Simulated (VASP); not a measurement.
# The band structure of Al₃Nb, by element

Al₃Nb (space group I4/mmm, No. 139); a = 3.834 Å and c = 8.585 Å. Computed with PBEsol and spin–orbit coupling in VASP (8 × 8 × 8 k-points). The size of the dots shows how much of each state lies on each element, as shares of the weight projected on atoms.

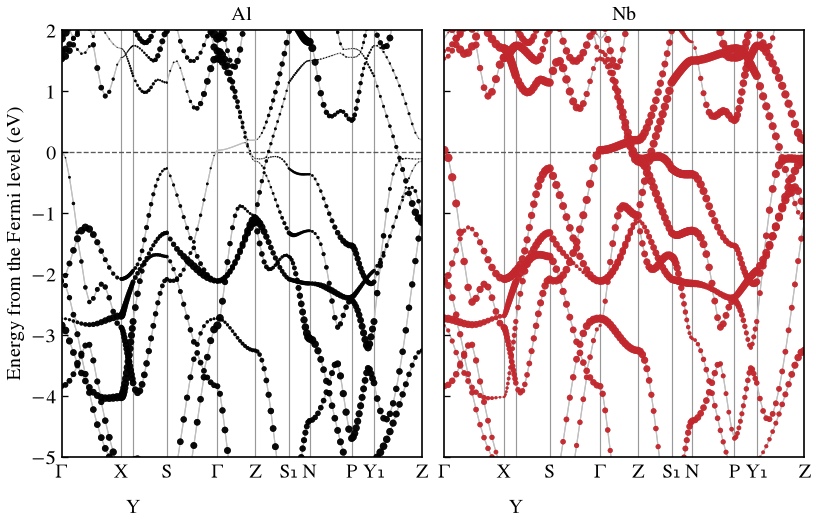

Within 0.3 eV of the Fermi level the states on these lines have 95 % of their weight on Nb and 5 % on Al. Whether Al₃Nb takes this structure at room conditions isn't tested here.

Measured cost: 1.8 min on 4 MPI ranks of AMD EPYC 9R45 (Zen 5), shared host (VASP, SCF and bands, PBEsol, spin-orbit, NbAl3, 4 atoms, k-mesh 8×8×8, cutoff 400 eV).
